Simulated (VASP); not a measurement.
# NiI2: a series over U, part 3 of 3

Wanted: how far the results for NiI2 hang on the Hubbard correction. The start is a cell from a database of measured crystal structures.

VASP 6.6.1, plane waves and PAW; the level of theory is named at each step.

Still holding for the runs below: The cell holds one magnetic atom, so no antiferromagnetic order fits into it.

So far, largest spin moment in the PAW sphere (μB): step 2 (series over U, U 0, J 0, PBEsol) 1.21; step 3 (series over U, U 1, J 0, PBEsol, DFT+U) 1.29; step 4 (series over U, U 5, J 0, PBEsol, DFT+U) 1.50.

The database entry behind the starting cell differs from later determinations by our own check (an axis about 0.9 % short against later determinations), so it need not match the best structure at ambient conditions.

## 5. Series over U, U 6, J 0.9 (continued)

Level of this step: PBEsol, DFT+U (Ni d 6 eV), spin-polarised from a ferromagnetic start (one magnetic atom a cell); plane waves and PAW (I, Ni) (VASP).

The density of states has structure finer than the step of the table below, so its rows give means over 2 eV, whole bins alone (the curve runs from -12.0 to 8.54 eV). Peaks (eV: height): total up -5.7: 11.4, -4.7: 9.10, -4.0: 3.87, 7.3: 3.74; total down -3.9: 5.30, -3.4: 7.22, -1.8: 4.17, 7.4: 4.55; I s up -4.0: 0.067, 5.2: 0.164, 5.6: 0.0673, 7.3: 0.0702; I s down -4.4: 0.0515, 5.2: 0.156, 5.6: 0.0578, 7.4: 0.0528; I p up -2.7: 1.23, -1.6: 1.32, -0.9: 1.19, -0.3: 1.17.

Means over bins of 0.079 eV. Table of density of states by energy, zero at the valence-band top; means over each step; 7 of 14 lines; values in states/eV/cell:

| energy (eV) | total up | total down | I s up | I s down | I p up | I p down | I d up |
| --- | --- | --- | --- | --- | --- | --- | --- |
| -8 | 0 | 0 | 0 | 0 | 0 | 0 | 0 |
| -6 | 1.29 | 0.0931 | 0.00836 | 9.1e-4 | 0.101 | 0.0261 | 0.00273 |
| -4 | 2.08 | 2.26 | 0.0189 | 0.0173 | 0.279 | 0.344 | 0.00360 |
| -2 | 1.39 | 1.94 | 0.0100 | 0.00865 | 0.648 | 0.800 | 0.00493 |
| 0 | 0.741 | 0.666 | 6.2e-4 | 0.00489 | 0.422 | 0.168 | 0.00116 |
| 2 | 0.0497 | 0.600 | 0.00126 | 0.00331 | 0.00343 | 0.119 | 0.00390 |
| 4 | 0.504 | 0.500 | 0.0162 | 0.0162 | 0.0697 | 0.0709 | 0.0373 |
| 6 | 1.21 | 1.20 | 0.0353 | 0.0356 | 0.0816 | 0.0827 | 0.161 |

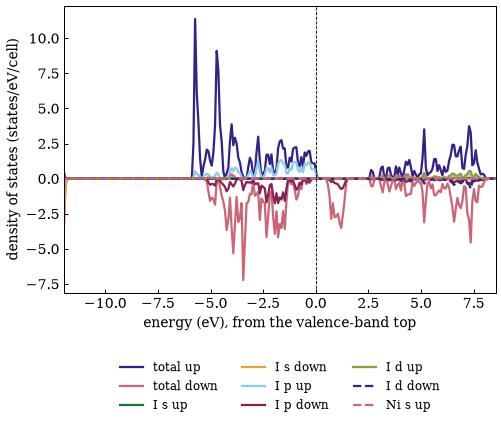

Density of states against energy. Down spins are drawn negative.

Energy at zero smearing: -7.58346 eV.

## 6. Series over U, U 8, J 0

This step: PBEsol, DFT+U (Ni d 8 eV), spin-polarised from a ferromagnetic start (one magnetic atom a cell); plane waves and PAW (I, Ni) (VASP 6.6.1).

INCAR reads:

```
SYSTEM = NiI2
PREC = Accurate
ENCUT = 350
EDIFF = 1E-06
NELM = 150
ISMEAR = 0
SIGMA = 0.05
LREAL = .FALSE.
ALGO = Normal
GGA = PS
NBANDS = 18
ISPIN = 2
MAGMOM = 0 0 1
LDAU = .TRUE.
LDAUTYPE = 2
LDAUL = -1 2
LDAUU = 0 8
LDAUJ = 0 0
LDAUPRINT = 1
LASPH = .TRUE.
LMAXMIX = 4
LORBIT = 11
LWAVE = .FALSE.
LCHARG = .FALSE.
KPAR = 2
AMIX = 0.2
BMIX = 1E-04
AMIX_MAG = 0.8
BMIX_MAG = 1E-04
NEDOS = 1200
```

POSCAR reads:

```
NiI2
1.0
    1.9460000000      1.1235236238      6.5446666667
   -1.9460000000      1.1235236238      6.5446666667
    0.0000000000     -2.2470472477      6.5446666667
I Ni
2 1
Direct
    0.7500000000      0.7500000000      0.7500000000
    0.2500000000      0.2500000000      0.2500000000
    0.0000000000      0.0000000000      0.0000000000
```

KPOINTS reads:

```
Automatic mesh
0
Gamma
5 5 5
0 0 0
```

The projector-augmented-wave data sets are I and Ni (PBE family, release 64).

Started as:

```bash
> mpirun -np 2 vasp_std
```

Output:

```text
[... set-up lines as in an earlier step ...]
 entering main loop
       N       E                     dE             d eps       ncg     rms          rms(c)
DAV:   1     0.123019269779E+03    0.12302E+03   -0.78168E+03  1368   0.857E+02
DAV:   2     0.407412512213E+01   -0.11895E+03   -0.11563E+03  1602   0.208E+02
DAV:   3    -0.476666628884E+01   -0.88408E+01   -0.87317E+01  1614   0.681E+01
DAV:   4    -0.495284543480E+01   -0.18618E+00   -0.18600E+00  2014   0.985E+00
[...]
DAV:  22    -0.702831709690E+01   -0.33859E-05   -0.12768E-05  1864   0.702E-02    0.917E-03
DAV:  23    -0.702831916884E+01   -0.20719E-05   -0.38420E-06  1524   0.377E-02    0.600E-03
DAV:  24    -0.702831945669E+01   -0.28785E-06   -0.10774E-06   796   0.193E-02
   1 F= -.70283195E+01 E0= -.70283195E+01  d E =-.176343E-10  mag=     2.0000
```

The job ended after 97 s (2 MPI ranks of Intel Xeon Platinum 8259CL at 2.50GHz (Skylake/Cascade Lake), shared host; peak memory 0.61 GiB; 3 min of CPU time).

OUTCAR, selected parts (step 6):

```text
  Total       -0.2369755     -0.2369755     -1.2256769      0.0000000      0.0000000      0.0000000
  in kB       -4.4223211     -4.4223211    -22.8729798      0.0000000      0.0000000      0.0000000
  external PRESSURE =     -10.5725407 kB  Pullay stress =       0.0000000 kB

 POSITION                                       TOTAL-FORCE (eV/Angst)
 -----------------------------------------------------------------------------------
      0.00000     -0.00000     14.72550        -0.000000      0.000000     -0.610682
      0.00000     -0.00000      4.90850        -0.000000     -0.000000      0.610682
      0.00000      0.00000      0.00000         0.000000     -0.000000      0.000000
 -----------------------------------------------------------------------------------
    total drift:                                0.000000      0.000000     -0.000000

  FREE ENERGIE OF THE ION-ELECTRON SYSTEM (eV)
  ---------------------------------------------------
  free  energy   TOTEN  =        -7.0283194567 eV

  energy  without entropy=       -7.0283194567  energy(sigma->0) =       -7.02831946

 magnetization (x)
# of ion       s       p       d       tot
------------------------------------------
    1        0.006   0.103   0.001   0.110
    2        0.006   0.103   0.001   0.110
    3        0.009   0.005   1.666   1.679
--------------------------------------------------
tot          0.021   0.210   1.668   1.899

[... 2 parts as in an earlier step ...]

[... 1 further part left out ...]
[key lines of the parts left out:]
E-fermi :   4.7870
```

Energy at zero smearing: -7.02832 eV.

The run ends at a pressure of -1.06 GPa, with forces up to 0.61 eV/Å.

## 7. Summary

This step: DFT+U series, PBEsol; plane waves and PAW (VASP 6.6.1).

Derived from the runs above.

Energies at different U are not comparable. U series, by row:

| U (eV) | J (eV) | LDAUTYPE | start | energy (eV/atom) | mean moment (μB) | gap on the mesh (eV) | pressure (GPa) |
| --- | --- | --- | --- | --- | --- | --- | --- |
| 0 | 0 | - | fm | -3.259 | 1.214 | 0 | -3.469 |
| 1 | 0 | 2 | fm | -3.109 | 1.29 | 0.1071 | -3.006 |
| 5 | 0 | 2 | fm | -2.613 | 1.502 | 0.9374 | -1.893 |
| 6 | 0.9 | 4 | fm | -2.528 | 1.489 | 0.5961 | -2.123 |
| 8 | 0 | 2 | fm | -2.343 | 1.679 | 1.662 | -1.057 |

## 8. Results

```
U = 0 eV, J = 0 eV, fm start   : mean size of the moments 1.21 μB
U = 1 eV, J = 0 eV, fm start   : mean size of the moments 1.29 μB
U = 5 eV, J = 0 eV, fm start   : mean size of the moments 1.50 μB
U = 6 eV, J = 0.9 eV, fm start : mean size of the moments 1.49 μB
U = 8 eV, J = 0 eV, fm start   : mean size of the moments 1.68 μB
```

**Reading.** For the ferromagnetic start without J, from U = 0 to 8 eV the mean moment goes from 1.21 to 1.68 μB, the gap on the mesh from 0.00 to 1.66 eV, and the pressure goes from -3.5 to -1.1 GPa. A jump between neighbouring rows can also mean that the runs ended in different spin or orbital states. U acts inside the PAW spheres, so the same number means something else in a code with other projectors.

[Lines on the potential files, build, host, timing and source positions are cut from VASP's logs without a mark.]

[Logs are printed without paths, hosts, clocks, repeated set-up lines and the standing remarks that a program may print on its own settings, such as how far it seeks lower states.]

[Hosts, paths, dates, database ids (printed as entryN), source tags and the programs' standing remarks are cut or masked in the printed files.]

[Runs that stopped without an error message from VASP are left out.]

[In band tables of VASP the shares of atoms and orbitals are scaled to a sum of 1 inside the atoms' spheres.]
